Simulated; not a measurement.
# How the magnetic order of Fe₃Ge melts

Fe₃Ge in the cubic space group Pm3̄m, with a = 3.661 Å. Classical Heisenberg spins (648 of them), simulated by Monte Carlo with exchange couplings computed with PBEsol.

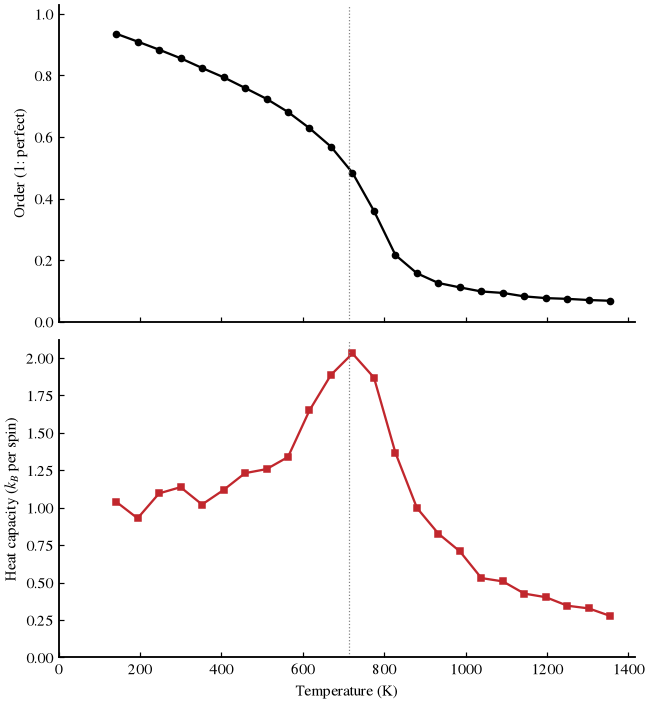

The heat capacity peaks near 714 K, where the ferromagnetic order breaks down; the grid of temperatures makes this uncertain by some 53 K. Mean-field theory with the same couplings puts the transition at 1171 K, about 60 % higher, because it leaves out the fluctuations of neighbouring spins. Couplings and temperature belong to the order that was computed; the real material may order differently. Above the peak a little order remains because the simulated piece of crystal is finite, and the scatter of the points is statistical. Towards low temperature the heat capacity tends to one k_B per spin, not to zero: the spins are classical vectors.

The run says nothing on whether this crystal structure is the stable one.

Measured cost: 9.3 min on 4 threads of Intel Xeon Platinum 8488C (Sapphire Rapids), shared host (SCF, exchange couplings and bands, from a saved state, PBEsol, spin-polarised, Fe3Ge, 4 atoms, k-mesh 12×12×12, cutoff 420 eV). The earlier runs whose files it reads are not counted.
